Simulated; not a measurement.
# Run report: Ti3AlC2, single-point calculation

Ti3AlC2 (P6₃/mmc, 12 atoms in the cell), computed with DFT, r2SCAN, plane waves, PAW, no spin polarisation.

The structure derives from an entry of the Crystallography Open Database. The geometry comes from this level: r2SCAN.

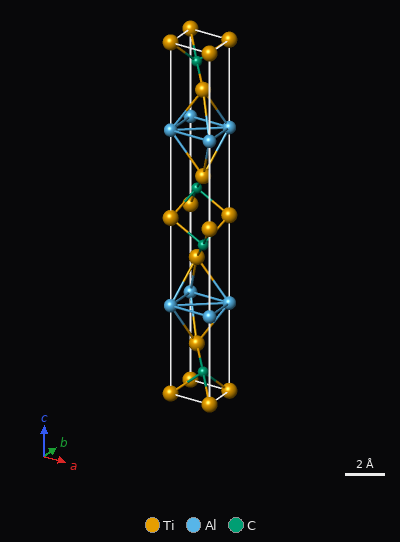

**Figure 1.** The structure as given in the input (ball-and-stick view of the cell of the calculation, seen slightly off an axis).

**The input**
```yaml
crystal:
  lattice:
    - [3.0690342164, 0.0, 0.0]
    - [-1.5345171082, 2.6578615965, 0.0]
    - [0.0, 0.0, 18.6330820612]
  atoms:
    - { symbol: Ti, position: [0.0, 0.0, 0.0] }
    - { symbol: Ti, position: [0.0, 0.0, 0.5] }
    - { symbol: Ti, position: [0.3333333333, 0.6666666667, 0.1270733803] }
    - { symbol: Ti, position: [0.6666666667, 0.3333333333, 0.6270733803] }
    - { symbol: Ti, position: [0.3333333333, 0.6666666667, 0.3729266197] }
    - { symbol: Ti, position: [0.6666666667, 0.3333333333, 0.8729266197] }
    - { symbol: Al, position: [0.0, 0.0, 0.25] }
    - { symbol: Al, position: [0.0, 0.0, 0.75] }
    - { symbol: C, position: [0.3333333333, 0.6666666667, 0.5694271611] }
    - { symbol: C, position: [0.6666666667, 0.3333333333, 0.0694271611] }
    - { symbol: C, position: [0.3333333333, 0.6666666667, 0.9305728389] }
    - { symbol: C, position: [0.6666666667, 0.3333333333, 0.4305728389] }
kpoints:
  mp_grid: { grid: [12, 12, 2] }
  band_path:
    path:
      - [0.0, 0.0, 0.0]
      - [0.5, 0.0, 0.0]
      - [0.3333333333, 0.3333333333, 0.0]
      - [0.0, 0.0, 0.5]
      - [0.5, 0.0, 0.5]
      - [0.3333333333, 0.3333333333, 0.5]
      - [0.4, 0.0, 0.5]
    npoints: 1
hamiltonian:
  xc: r2scan
scf:
  occupations: { method: fermi_dirac, width: 0.02 }
  n_extra_bands: 7
output:
  forces: true
  stress: true
  eigenvalues: true
```

Machine: 8 threads of Intel Xeon (Granite Rapids), 176 GiB of memory available, shared host.

Command:
```bash
dft run input.yaml --threads 8 --pin off --max-ram 20275MiB --backend cpu --events-out ev --progress --plain --runs-dir out
```

**Output**
```
scf.n_extra_bands = 7 over 47 filled bands (N_el = 94.0): the run solves 54 bands
Engine: dft, x86_64-unknown-linux-gnu
Pseudopotentials: kind: paw
Pseudopotential: Ti, paw, valence charge 12, recommended cutoff 500 eV (meta_gga), Ti.paw
Pseudopotential: Al, paw, valence charge 3, recommended cutoff 500 eV (meta_gga), Al.paw
Pseudopotential: C, paw, valence charge 4, recommended cutoff 500 eV (meta_gga), C.paw
Functional definition: r2SCAN
  parameter k0 = 0.174
  parameter k1 = 0.065
  parameter a1 = 4.9479
  exchange = r2scan_x(k0 = k0, k1 = k1, a1 = a1)
  correlation = r2scan_c
Crystal: 12 atoms, lattice volume = 151.991 Å³
Basis set: ecut = 500 eV, 3895 PW (Γ), exchange–correlation on 96×96×576 points (64 copies of the dense FFT grid, shifted against one another)
Bands: 54, of which v1, the nominal top of the filled ones, is band 47 counted from 1 (46 counted from 0)
Symmetry: 24 space group operations
Space group: P63/mmc (ITA 194), of the structure as read, at distance tolerance 5.3e-5 Å
k-points: 38 of 288
Non-local potential: Ti, projectors of the file, l = 0: 3, l = 1: 2, l = 2: 3, l = 3: 1
Non-local potential: Al, projectors of the file, l = 0: 2, l = 1: 2, l = 2: 1
Non-local potential: C, projectors of the file, l = 0: 2, l = 1: 2, l = 2: 1
PAW form: soft (Blöchl's): semilocal exchange-correlation on the pseudo side does not see the compensation charge
PAW frozen core: Ti, regenerated for the run's functional (the file was generated under x = pbe(κ = 0.804, μ = 0.2195149727645171), c = pbe(β = 0.06672455060314922))
PAW frozen core: Al, regenerated for the run's functional (the file was generated under x = pbe(κ = 0.804, μ = 0.2195149727645171), c = pbe(β = 0.06672455060314922))
PAW frozen core: C, regenerated for the run's functional (the file was generated under x = pbe(κ = 0.804, μ = 0.2195149727645171), c = pbe(β = 0.06672455060314922))
PAW one-centre angular grid: Ti, 590 points (default); XC on 160 Gauss nodes
PAW one-centre angular grid: Al, 302 points (default); XC on 160 Gauss nodes
PAW one-centre angular grid: C, 302 points (default); XC on 239 of its mesh's 2573 points in the sphere
Initial density: superposition of atomic densities (neutral atoms: chi_scale 0, normalization atom), corrected by the library's trained network
Initial wavefunctions: pseudopotential atomic-orbital guess
Functional: x = r2scan, c = r2scan; τ floored in thin density (d = 2e-4 eV/Å³)
SCF iter   1: F=—  HF=-17124.186896 eV  |F-HF|=—  |Δ(HF+E_count)|=         —  Δρ=1.63e-2  dr2=5.00e-1  dr2_τ=6.44e-1  ethr=1.77e-3  ⟨swp⟩=6.0  Hψ=8431  notcnv=0  defer=1
preconditioner: auto → Kerker (q_TF=auto, 2.518 Å⁻¹)  [metal: Δε(μ)=0.037 eV  Ē_g=5.932 eV  σ=0.020 eV  W_gap=0.43  n_scr=44 (ndim 8)  ℏωp=20.4 eV  f_vac=0.000  D(μ)=4.38/eV (n_scr^D=12)]
SCF iter   2: F=—  HF=-17124.399247 eV  |F-HF|=—  |Δ(HF+E_count)|=   2.12e-1  Δρ=4.53e-3  dr2=3.41e-2  dr2_τ=8.77e-3  ethr=5.32e-4  ⟨swp⟩=3.8  Hψ=4472  notcnv=0  defer=70
SCF iter   3: F=—  HF=-17124.404594 eV  |F-HF|=—  |Δ(HF+E_count)|=   5.35e-3  Δρ=2.70e-3  dr2=1.36e-2  dr2_τ=5.41e-4  ethr=3.63e-5  ⟨swp⟩=2.2  Hψ=2203  notcnv=0  defer=70
SCF iter   4: F=—  HF=-17124.407794 eV  |F-HF|=—  |Δ(HF+E_count)|=   3.20e-3  Δρ=1.13e-3  dr2=4.75e-3  dr2_τ=2.02e-4  ethr=1.44e-5  ⟨swp⟩=2.2  Hψ=2868  notcnv=0  defer=70
SCF iter   5: F=—  HF=-17124.407377 eV  |F-HF|=—  |Δ(HF+E_count)|=   4.17e-4  Δρ=4.61e-4  dr2=5.75e-4  dr2_τ=2.06e-5  ethr=5.05e-6  ⟨swp⟩=2.0  Hψ=2937  notcnv=0  defer=70
SCF iter   6: F=—  HF=-17124.407382 eV  |F-HF|=—  |Δ(HF+E_count)|=   5.71e-6  Δρ=2.63e-4  dr2=2.61e-4  dr2_τ=1.79e-5  ethr=6.12e-7  ⟨swp⟩=2.0  Hψ=2848  notcnv=0  defer=70
SCF iter   7: F=—  HF=-17124.407362 eV  |F-HF|=—  |Δ(HF+E_count)|=   2.06e-5  Δρ=1.33e-4  dr2=4.94e-5  dr2_τ=1.74e-6  ethr=2.78e-7  ⟨swp⟩=2.0  Hψ=2273  notcnv=0  defer=70
SCF iter   8: F=—  HF=-17124.407348 eV  |F-HF|=—  |Δ(HF+E_count)|=   1.38e-5  Δρ=2.20e-5  dr2=8.40e-7  dr2_τ=6.76e-8  ethr=5.26e-8  ⟨swp⟩=2.0  Hψ=2902  notcnv=0  defer=70
SCF iter   9: F=-17124.407348 eV  HF=-17124.407348 eV  |F-HF|=4.89e-8  |Δ(HF+E_count)|=   6.59e-9  Δρ=6.23e-6  dr2=7.56e-8  dr2_τ=2.82e-9  ethr=1.06e-10  ⟨swp⟩=9.1  Hψ=8821  notcnv=0
SCF 1 converged in 9 iterations: F = -17124.407348 eV  dr2 = 7.56e-8
  greatest PAW one-centre occupation: 1.001 electrons in one spin orbital (limit 2), on the Ti atom at site 0 (counted from 0), in its partial waves of l = 1
```

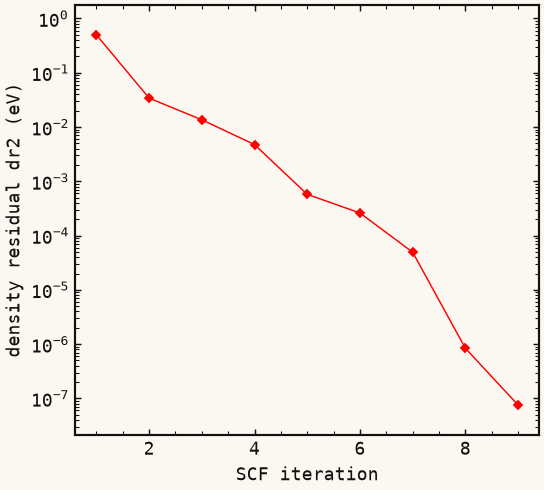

**Figure 2.** Convergence of the self-consistent field: density residual dr2 against the SCF iteration. The residual falls at every step.

```
NSCF: frozen V_eff on 7 k-points
SCF converged after 9 iterations
Free energy (F): -17124.407348 eV
Harris-Foulkes:  -17124.407348 eV  (|F-HF|=4.89e-8)
Internal energy: -17124.402111 eV  (E = F + TS)
E sigma→0 (E₀):  -17124.404729 eV
Entropy (-TS):   -0.005237 eV (-0.436 meV/atom)
Fermi energy:    12.431351 eV
--- Per-component energies (eV) ---
  E_band       = -970.085235
  E_kinetic    = 2045.441158
  E_local      = -8776.524702  (includes V_loc(G=0)·N_el)
  E_nonlocal   = 157.754120
  E_hartree    = 3885.334454
  E_xc         = -829.351323
  E_vxc        = -1132.296664  (∫ρ·V_xc dr)
  E_paw        = -7684.717516  (= ΣΔE_a)
  E_vpaw       = -1105.911268  (= ΣTr[D̂ρ^β])
  E_aug_tail   = 0.000554  (compensation charges beyond the density's cutoff)
  E_vtau       = 70.778215  (kinetic-family band-sum trace: ∫τ·v_τ [+ j·A + Jᵃ·Aᵃ] dr)
  E_ewald      = -5920.598801
  E_core_change = -1.740054  (= ΣΔE_core)
  E_smearing   = -0.005237  (= −TS)
  E_closure    = -0.000000  (closes the sum)
  Σ components = -17124.407348   (vs F -17124.407348, Δ=0.00e0)
--- Forces (eV/Å), atoms counted from 1 ---
  atom   1  Ti     0.00000000    -0.00000000    -0.00000000
  atom   2  Ti    -0.00000000    -0.00000000     0.00000000
  atom   3  Ti     0.00000000    -0.00000000    -0.00007193
  atom   4  Ti    -0.00000000     0.00000000    -0.00007193
  atom   5  Ti    -0.00000000    -0.00000000     0.00007193
  atom   6  Ti     0.00000000     0.00000000     0.00007193
  atom   7  Al     0.00000000     0.00000000     0.00000000
  atom   8  Al     0.00000000    -0.00000000    -0.00000000
  atom   9  C      0.00000000    -0.00000000     0.00005277
  atom  10  C      0.00000000     0.00000000     0.00005277
  atom  11  C     -0.00000000    -0.00000000    -0.00005277
  atom  12  C     -0.00000000     0.00000000    -0.00005277
  max |Σ_I F_I| component: 1.18e-16 eV/Å
--- Stress (GPa, compression-positive) ---
       -0.002253       0.000000      -0.000000
        0.000000      -0.002253       0.000000
       -0.000000       0.000000       0.000102
  P = ⅓ Tr σ = -0.0015 GPa (-0.015 kbar)
--- Band table (eV; the first three rows and the last of 38) ---
  k-point 0: bands = ["-46.6362", "-46.6362", "-46.5319", "-46.5319", "-46.5163", "-46.5163", "-22.1000", "-22.0990", "-21.8326", "-21.8302", "-21.6511", "-21.6511", "-21.6511", "-21.6511", "-21.6225", "-21.6210", "-21.5501", "-21.5501", "-21.5501", "-21.5501", "-21.5430", "-21.5430", "-21.5430", "-21.5430", "-0.2672", "-0.2414", "1.1750", "1.2530", "4.1891", "4.4294", "6.5031", "7.0981", "8.6461", "9.5003", "9.5003", "9.5018", "9.5018", "9.6938", "10.4061", "10.7734", "10.7734", "10.7777", "10.7777", "11.2181", "13.1357", "13.2734", "13.2735", "13.2735", "13.2826", "13.2826", "14.1934", "14.1934", "14.2138", "14.2138"]
  k-point 1: bands = ["-46.6362", "-46.6362", "-46.5319", "-46.5319", "-46.5163", "-46.5163", "-22.0995", "-22.0995", "-21.8314", "-21.8314", "-21.6511", "-21.6511", "-21.6511", "-21.6511", "-21.6217", "-21.6217", "-21.5501", "-21.5501", "-21.5501", "-21.5501", "-21.5430", "-21.5430", "-21.5430", "-21.5430", "-0.2545", "-0.2545", "1.2137", "1.2137", "4.3026", "4.3026", "6.7738", "6.7738", "9.1095", "9.1095", "9.5010", "9.5010", "9.5010", "9.5010", "10.7755", "10.7755", "10.7755", "10.7755", "10.9010", "10.9010", "13.2099", "13.2099", "13.2780", "13.2780", "13.2780", "13.2780", "14.2032", "14.2032", "14.2032", "14.2032"]
  k-point 2: bands = ["-46.6322", "-46.6322", "-46.5287", "-46.5286", "-46.5139", "-46.5139", "-22.0904", "-22.0895", "-21.8365", "-21.8342", "-21.6705", "-21.6703", "-21.6589", "-21.6589", "-21.6304", "-21.6290", "-21.5702", "-21.5701", "-21.5643", "-21.5643", "-21.5558", "-21.5558", "-21.5466", "-21.5465", "-0.1452", "-0.1213", "1.2372", "1.3054", "4.3324", "4.5400", "6.6654", "7.2289", "8.5170", "9.2468", "9.5446", "9.5460", "9.5929", "9.8767", "10.0912", "10.4795", "10.7421", "10.7459", "10.8454", "11.2224", "13.0417", "13.0706", "13.1394", "13.3345", "13.3666", "13.3789", "13.8498", "13.9798", "14.1077", "14.1388"]
  k-point 37: bands = ["-46.5667", "-46.5667", "-46.4773", "-46.4773", "-46.4772", "-46.4772", "-21.9751", "-21.9751", "-21.9750", "-21.9750", "-21.9431", "-21.9431", "-21.8113", "-21.8113", "-21.8112", "-21.8112", "-21.7896", "-21.7896", "-21.6974", "-21.6974", "-21.6964", "-21.6964", "-21.6559", "-21.6559", "2.0472", "2.0472", "2.0473", "2.0473", "7.7886", "7.7886", "8.4716", "8.4716", "8.5343", "8.5343", "8.9239", "8.9239", "9.4634", "9.4634", "9.6323", "9.6323", "10.0808", "10.0808", "10.9090", "10.9090", "11.1212", "11.1212", "11.5364", "11.5364", "12.8321", "12.8321", "14.4960", "14.4960", "14.5072", "14.5072"]
```

**Key numbers**

| quantity | value |
| --- | --- |
| outcome | converged |
| space group (tolerance 0.01 Å) | P6₃/mmc (194) |
| electrons treated | 94 |
| free energy | −17124.4073 eV |
| Fermi energy | 12.431 eV |
| band gap | none (metallic) |
| pressure | 0.00 GPa |
| largest force (length of the vector) | under 0.001 eV/Å |
| wall time | 4.4 s (CPU time 27 s) |
| peak memory | 1.4 GiB |
